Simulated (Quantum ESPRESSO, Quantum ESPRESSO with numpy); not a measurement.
**What limits the mobility in LiF**

Aim: how strongly do carriers in LiF couple to the lattice, and what mobility can be expected? The cell was relaxed beforehand at this level; its volume lies 5.3 % under that of the starting entry.

Main program and level: Quantum ESPRESSO 7.5; DFT LDA, scalar-relativistic, plane waves, PseudoDojo stringent norm-conserving pseudopotentials.

### 1. Set-up

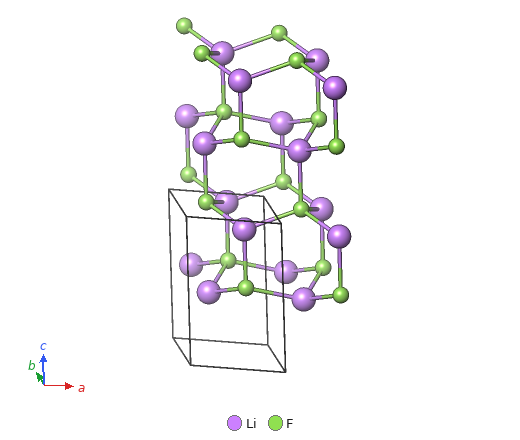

Start, viewed slightly off an axis; lithium purple, fluorine green. 2×2×2 cells are drawn.

### 2. Ground state

The self-consistent density of the unstrained cell, on which its band runs build.

The input, scf.in:

```
&CONTROL
  calculation = 'scf'
  prefix      = 'x'
  outdir      = './tmp'
  pseudo_dir  = './pseudo'
  tprnfor     = .true.
  tstress     = .true.
/
&SYSTEM
  ibrav       = 0
  nat         = 4
  ntyp        = 2
  ecutwfc     = 96.0
  occupations = 'fixed'
  nbnd        = 12
/
&ELECTRONS
  conv_thr         = 1.0d-12
  mixing_beta      = 0.7
  electron_maxstep = 100
/
ATOMIC_SPECIES
 Li      6.9400  Li.upf
 F      18.9984  F.upf
CELL_PARAMETERS angstrom
     3.028926639    0.000000000    0.000000000
    -1.514463319    2.623127416    0.000000000
     0.000000000    0.000000000    4.648956486
ATOMIC_POSITIONS crystal
 Li     0.333333333   0.666666667   0.384222858
 Li     0.666666667   0.333333333   0.884222858
 F      0.333333333   0.666666667   0.990775142
 F      0.666666667   0.333333333   0.490775142
K_POINTS automatic
 9 9 4 0 0 0
```

The run is started by

```console
OMP_NUM_THREADS=1 mpirun -n 4 pw.x -nk 4 -in scf.in > scf.out
```

What it wrote:

```text
Program PWSCF v.7.5

     This program is part of the open-source Quantum ESPRESSO suite
     for quantum simulation of materials; please cite
         "P. Giannozzi et al., J. Phys.:Condens. Matter 21 395502 (2009);
         "P. Giannozzi et al., J. Phys.:Condens. Matter 29 465901 (2017);
         "P. Giannozzi et al., J. Chem. Phys. 152 154105 (2020);
     in publications or presentations arising from this work. More details at

     Message from routine setup:
[...]
Total force =     0.000007     Total SCF correction =     0.000000

     Computing stress (Cartesian axis) and pressure

          total   stress  (Ry/bohr**3)                   (kbar)     P=       -0.19
  -0.00000115   0.00000000   0.00000000           -0.17        0.00        0.00
   0.00000000  -0.00000115   0.00000000            0.00       -0.17        0.00
   0.00000000   0.00000000  -0.00000148            0.00        0.00       -0.22

     Writing all to output data dir ./tmp/x.save/ :
     XML data file, charge density, pseudopotentials, collected wavefunctions

   JOB DONE.
[key lines of the parts left out:]
!    total energy              =    -127.70519509 Ry
convergence has been achieved in   9 iterations
```

Elapsed: 7.2 s, on 4 MPI ranks of Arm Neoverse V1, shared host; peak memory 0.08 GiB.

A gap read on the k-mesh alone can miss the band edges.

This step gave:

```yaml
free_energy: -1737.5177 eV
energy_per_atom: -434.3794 eV
volume_per_atom: 9.234 Å³
pressure: -0.01867 GPa
gap_on_the_ground_state_mesh: 7.873 eV
```

At this level the gap is 7.87 eV on the k-mesh of the self-consistent run, which can miss the band edges.

### 3. Effective masses

The curvature is taken from levels at small steps around each extremum, in 13 directions and at two step lengths.

The input, bands.in:

```
&CONTROL
  verbosity = 'high'
  calculation = 'bands'
  prefix      = 'x'
  outdir      = './tmp'
  pseudo_dir  = './pseudo'
/
&SYSTEM
  nbnd = 20
  ibrav       = 0
  nat         = 4
  ntyp        = 2
  ecutwfc     = 96.0
  occupations = 'fixed'
/
&ELECTRONS
  diago_full_acc = .true.
  diago_thr_init = 1.0d-9
  conv_thr         = 1.0d-12
  mixing_beta      = 0.7
  electron_maxstep = 100
/
ATOMIC_SPECIES
 Li      6.9400  Li.upf
 F      18.9984  F.upf
CELL_PARAMETERS angstrom
     3.028926639    0.000000000    0.000000000
    -1.514463319    2.623127416    0.000000000
     0.000000000    0.000000000    4.648956486
ATOMIC_POSITIONS crystal
 Li     0.333333333   0.666666667   0.384222858
 Li     0.666666667   0.333333333   0.884222858
 F      0.333333333   0.666666667   0.990775142
 F      0.666666667   0.333333333   0.490775142
K_POINTS crystal
 106
   0.000000000  0.000000000  0.000000000 1
   0.003856549 -0.001928275  0.000000000 1
   0.000000000  0.003339870  0.000000000 1
   0.000000000  0.000000000  0.005919235 1
   0.002726992  0.000998148  0.000000000 1
   0.002726992 -0.003725140  0.000000000 1
   0.002726992 -0.001363496  0.004185531 1
   0.002726992 -0.001363496 -0.004185531 1
      [... 98 more points cut here ...]
```

The run is started by

```console
OMP_NUM_THREADS=1 mpirun -n 4 pw.x -nk 4 -in bands.in > bands.out
```

What it wrote:

```text
[banner, memory and clock lines left out]
Program PWSCF v.7.5

     Atomic positions and unit cell read from directory:
     ./tmp/x.save/

     Message from routine setup:
     using ibrav=0 with symmetry is DISCOURAGED, use correct ibrav instead

     G-vector sticks info

     bravais-lattice index     =            0
     lattice parameter (alat)  =       5.7238  a.u.
     unit-cell volume          =     249.2644 (a.u.)^3
     number of atoms/cell      =            4
     number of atomic types    =            2
     number of electrons       =        20.00
[...]
18.8922  20.1729  23.1879  23.9258

          k = 0.0000 0.0039 0.0000 (  3945 PWs)   bands (ev):

[...]
18.8922  20.1729  23.1879  23.9258

          k = 0.0000 0.0000 0.0039 (  3945 PWs)   bands (ev):

[...]
18.8917  20.1716  23.1946  23.9274

     [... levels at further points cut ...]
          k = 0.0083-0.0083-0.0083 (  3957 PWs)   bands (ev):

   -39.9152 -39.8464 -19.9190 -19.6179  -3.3169  -1.4248  -1.4244  -1.0342
    -1.0326  -0.7898   7.0886  11.4965  14.9686  17.6732  17.6786  18.8928
    18.8932  20.1664  23.1573  23.9188

     XML data file, pseudopotentials, collected wavefunctions
```

Wall time 15 s (4 MPI ranks); peak memory 0.09 GiB; 59 s of CPU time.

This step gave:

```
gap                             : 7.873 eV
least direct gap at the extrema : 7.873 eV
```

Principal masses from central differences at 0.008 and 0.03 1/Å; none where several bands meet, where no mass tensor could be fitted or where the gap at the point is too small for a parabola; 0.04 and 0.08 1/Å away from Γ, extrapolated to zero step, since the plane-wave count jumps with k. Band extrema:

| band | point | k1 | k2 | k3 | valleys in the zone | degeneracy | E - E_VBM (eV) | direct gap there (eV) | m1 (m_e) | m2 (m_e) | m3 (m_e) | DOS mass of one valley (m_e) | conductivity mass (m_e) | non-parabolicity (1/eV) |
| --- | --- | --- | --- | --- | --- | --- | --- | --- | --- | --- | --- | --- | --- | --- |
| conduction | Γ | 0 | 0 | 0 | 1 | 1 | 7.873 | 7.873 | 0.853 | 0.887 | 0.887 | 0.876 | 0.875 | - |
| valence | Γ | 0 | 0 | 0 | 1 | 1 | 0 | 7.873 | 0.999 | 6.31 | 6.31 | 3.41 | 2.28 | - |

The refined gap is 7.873 eV, within a few meV of the value on the ground-state mesh.

### 4. Deformation potentials

Levels of different cells share no zero. Differences between bands need none; single edges are taken against the potential at the nuclei and a deep semicore band.

This step: DFT LDA, scalar-relativistic, plane waves, PseudoDojo stringent norm-conserving pseudopotentials (Quantum ESPRESSO with numpy post-processing).

This step gave:

| Item | Value |
| --- | --- |
| modulus for uniform scaling (Voigt) | 65.7 GPa |
| conduction volume potential | -3.328 eV, from the deepest semicore band |
| valence volume potential | 2.274 eV, from the deepest semicore band |
| longitudinal constants | 95.4, 95.4, 66.4 GPa, along x, y and z of the run's Cartesian frame, ions relaxed |
| effective acoustic potentials | 3.46, 2.69 eV, electrons and holes, as the scattering model takes them: the volume part, with a shear part where a uniaxial potential or b and d were obtained; below cubic symmetry the r.m.s. over the strain directions that were run, each counted once |
| bulk modulus | 62.6 GPa |
| volume deformation potential of the gap | -5.602 eV, dE_gap/dlnV |
| pressure coefficient of the gap | 71.1 meV/GPa |

Central differences at +-0.01; hydro per unit volume strain; mean over a degenerate set; potential at the nuclei: smooth potential under a Gaussian of 0.2 Å, mean over atoms; neither reference gives absolute potentials. Deformation, by row:

```
strain        band  point  kx (Å⁻¹)  ky (Å⁻¹)  kz (Å⁻¹)  dE/d(strain), from the electrostatic potential at the nuclei (eV)  the same from the deepest semicore band (eV)  lowest branch less the mean (eV)  highest branch less the mean (eV)
 hydro  conduction      Γ         0         0         0                                                             -4.458                                        -3.328                                 -                                  -
 hydro     valence      Γ         0         0         0                                                              1.143                                         2.274                                 -                                  -
    xx  conduction      Γ         0         0         0                                                             -4.375                                        -3.119                                 -                                  -
    xx     valence      Γ         0         0         0                                                              2.457                                         3.713                                 -                                  -
    zz  conduction      Γ         0         0         0                                                             -4.653                                        -3.779                                 -                                  -
    zz     valence      Γ         0         0         0                                                             -1.723                                        -0.849                                 -                                  -
```

One per cent more volume, by uniform scaling, moves the gap of 7.87 eV by -56 meV.

### 5. Linear response at Γ

The response to fields and displacements at Γ gives ε∞, the Born charges and the optical modes.

This step: DFT LDA, scalar-relativistic, plane waves, PseudoDojo stringent norm-conserving pseudopotentials (Quantum ESPRESSO 7.5).

The input, ph.in:

```
phonons
&INPUTPH
  prefix = 'x'
  outdir = './tmp'
  fildyn = 'g.dyn'
  tr2_ph = 1.0d-16
  epsil  = .true.
/
0.000000000 0.000000000 0.000000000
```

scf.in is that of step 2.

The run is started by

```console
OMP_NUM_THREADS=1 mpirun -n 4 ph.x -nk 4 -in ph.in > ph.out
```

What it wrote:

```text
[banner, memory and clock lines left out]
Program PHONON v.7.5

     ./tmp/x.save/

     IMPORTANT: XC functional enforced from input :
     Exchange-correlation= PW
                           (   1   4   0   0   0   0   0)
     Any further DFT definition will be discarded
     Please, verify this is what you really want

     G-vector sticks info

     Reading collected, re-writing distributed wavefunctions in ./tmp/

     Number and degeneracy of irreps per q-point
       N         xq(1)         xq(2)         xq(3)   N irreps
[...]
**************************************************************************

     Mode symmetry, C_6v (6mm)  point group:

     freq (   1-   2) =          6.4  [cm-1]   --> E_1             I+R
     freq (   3-   3) =          8.9  [cm-1]   --> A_1             I+R
     freq (   4-   5) =        153.0  [cm-1]   --> E_2             R
     freq (   6-   6) =        361.5  [cm-1]   --> B_1
     freq (   7-   7) =        431.7  [cm-1]   --> A_1             I+R
     freq (   8-   9) =        499.3  [cm-1]   --> E_2             R
     freq (  10-  11) =        499.3  [cm-1]   --> E_1             I+R
     freq (  12-  12) =        555.7  [cm-1]   --> B_1
```

Elapsed: 3.3 min, on 4 MPI ranks; peak memory 0.31 GiB.

ε∞:

```
1.93 0.00 0.00
0.00 1.93 0.00
0.00 0.00 1.95
```

Born charge (rows field, columns displacement), before the sum rule (e), principal values of the symmetric part by kind of site:

```csv
atom,atoms with these values,low,middle,high,mean
Li1,2,0.9692,0.9692,0.9913,0.9766
F3,2,-0.9910,-0.9689,-0.9689,-0.9763
```

In full for F3:

```
-0.9689  0.0000  0.0000
 0.0000 -0.9689  0.0000
 0.0000  0.0000 -0.9910
```

Normalised displacements of the dynamical-matrix file; no sum rule. The modes at Γ (shares of kinetic energy by element, %):

| mode | frequency (cm⁻¹) | symmetry | Li % | F % |
| --- | --- | --- | --- | --- |
| 1 | 6.4 | E_1 I+R | 27 | 73 |
| 2 | 6.4 | E_1 I+R | 27 | 73 |
| 3 | 8.9 | A_1 I+R | 27 | 73 |
| 4 | 153.0 | E_2 R | 24 | 76 |
| 5 | 153.0 | E_2 R | 24 | 76 |
| 6 | 361.5 | B_1 | 0 | 100 |
| 7 | 431.7 | A_1 I+R | 73 | 27 |
| 8 | 499.3 | E_2 R | 76 | 24 |
| 9 | 499.3 | E_2 R | 76 | 24 |
| 10 | 499.3 | E_1 I+R | 73 | 27 |
| 11 | 499.3 | E_1 I+R | 73 | 27 |
| 12 | 555.7 | B_1 | 100 | 0 |

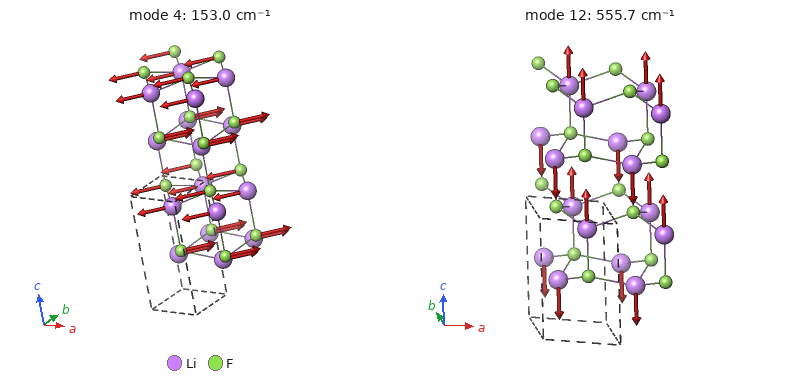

Displacement patterns of modes 4 and 12 at Γ; arrows are exaggerated. 2×2×2 cells are drawn.

### 6. Modes, infrared intensities and the static constant

The dynamical matrix is diagonalised with the sum rule, and the modes' dipoles give the ionic part of the static constant.

The input, dynmat.in:

```
&INPUT
  fildyn = 'g.dyn'
  asr    = 'simple'
  fileig = 'dynmat.eig'
  lperm  = .true.
/
```

The run is started by

```console
dynmat.x -in dynmat.in > dynmat.out
```

What it wrote:

```text
[banner, memory and clock lines left out]
Program DYNMAT v.7.5

     Reading Dynamical Matrix from file g.dyn
     ...Force constants read
     ...epsilon and Z* read
     A direction for q was not specified:TO-LO splitting will be absent

     Polarizability (A^3 units)
     multiply by 0.762318 for Clausius-Mossotti correction
         2.733163   -0.000000    0.000000
        -0.000000    2.733163    0.000000
         0.000000    0.000000    2.781809

     IR activities are in (D/A)^2/amu units

# mode   [cm-1]    [THz]      IR
    1      0.00    0.0000    0.0000
[...]
freq (    8) =      14.965364 [THz] =     499.190823 [cm-1]
[...]
freq (    9) =      14.965364 [THz] =     499.190823 [cm-1]
[...]
freq (   10) =      14.967916 [THz] =     499.275920 [cm-1]
[...]
freq (   11) =      14.967916 [THz] =     499.275920 [cm-1]
[...]
freq (   12) =      16.653645 [THz] =     555.505803 [cm-1]
[...]
(  0.000000   0.000000     0.000000   0.000000     0.015011   0.000000   )
 ( -0.000000   0.000000    -0.000000   0.000000    -0.015011   0.000000   )
 **************************************************************************
```

Elapsed: 0.45 s, on 1 thread; peak memory 0.31 GiB.

Unit eigenvectors of the mass-weighted matrix after the sum rule; no LO-TO term. The modes at Γ (shares of kinetic energy by element, %):

```
mode  frequency (cm⁻¹)  symmetry  Li %  F %
   1               0.0   E_1 I+R    27   73
   2               0.0   E_1 I+R    27   73
   3               0.0   A_1 I+R    27   73
   4             152.9     E_2 R    24   76
   5             152.9     E_2 R    24   76
   6             361.4       B_1     0  100
   7             431.6   A_1 I+R    73   27
   8             499.2     E_2 R    76   24
   9             499.2     E_2 R    76   24
  10             499.3   E_1 I+R    73   27
  11             499.3   E_1 I+R    73   27
  12             555.5       B_1   100    0
```

Each mode apart, no LO-TO term. Lines of the infrared spectrum (strongest = 100):

```
position (cm⁻¹)  lines merged    label  IR intensity, relative
            153             2    E_2 R                     0.0
            361             1      B_1                     0.0
            432             1  A_1 I+R                      52
            499             2    E_2 R                     0.0
            499             2  E_1 I+R                     100
            556             1      B_1                     0.0
```

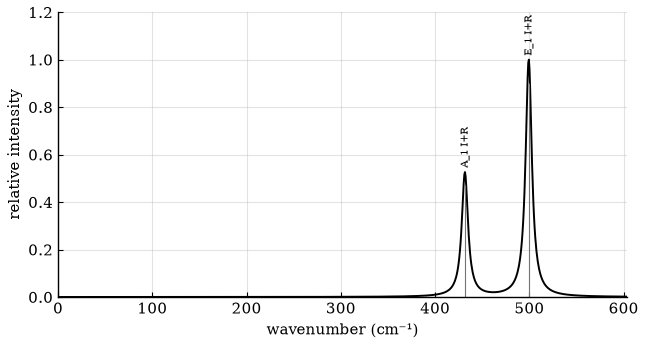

The infrared spectrum, broadened with Lorentzians of width 8 cm⁻¹; bars mark the lines.

ε₀ (ions relaxed, fixed cell):

```
3.90 0.00 0.00
0.00 3.90 0.00
0.00 0.00 4.71
```

(Part 1 of 2 ends here.)

[Launcher and loader lines and one remark on files are left out of these logs.]

[Logs are printed without paths, hosts, clocks, repeated set-up lines and the standing remarks that a program may print on its own settings, such as how far it seeks lower states.]

[Hosts, paths, dates, database ids (printed as entryN), source tags and the programs' standing remarks are cut or masked in the printed files.]
